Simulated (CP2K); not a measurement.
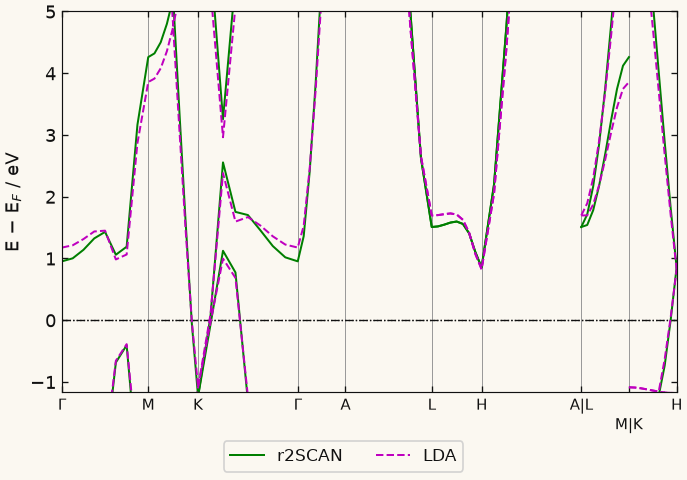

Band structures of hcp Be, space group P6_3/mmc (No. 194), 2 atoms in the cell (a = 2.285 Å, c = 3.584 Å (hexagonal axes)), by two methods on the same cell. Each is counted from its own Fermi level.

How do the methods compare?

Answer. Both give a metal. Levels within 1 eV of the Fermi level in either run differ by 0.07 eV on average and by 0.22 eV at most (at Γ). Filled levels 1 to 5 eV under it lie 0.23 eV deeper on average in r2SCAN than in LDA.

Settings. r2SCAN: POTENTIAL_UZH Be GTH-SCAN-q4; TZVP-MOLOPT-SCAN-GTH basis, no spin polarisation, no spin-orbit coupling, 13×13×8 k mesh, Fermi-Dirac smearing of 0.01 eV (CP2K). LDA: GTH_POTENTIALS Be GTH-PADE-q4; TZVP-MOLOPT-PBE-GTH basis, no spin polarisation, no spin-orbit coupling, 13×13×8 k mesh, Fermi-Dirac smearing of 0.1 eV (CP2K 2026.2).

Bands are joined in order of energy. The cell is at −8 GPa in LDA and −2 GPa in r2SCAN. The basis of atomic orbitals isn't converged, which shifts gaps and empty levels. The k mesh is thin for a metal, so its Fermi level is uncertain.

Wall times with 2 atoms in the input: LDA band structure, 16 s; r2SCAN band structure, 30 s. They ran on one thread of Intel Xeon 6975P-C (Granite Rapids). Launch command: `OMP_NUM_THREADS=1 cp2k.psmp -i be_bands.inp -o be_bands.out`. Each time covers all that its run computed. The hosts were shared, so the times are rough.
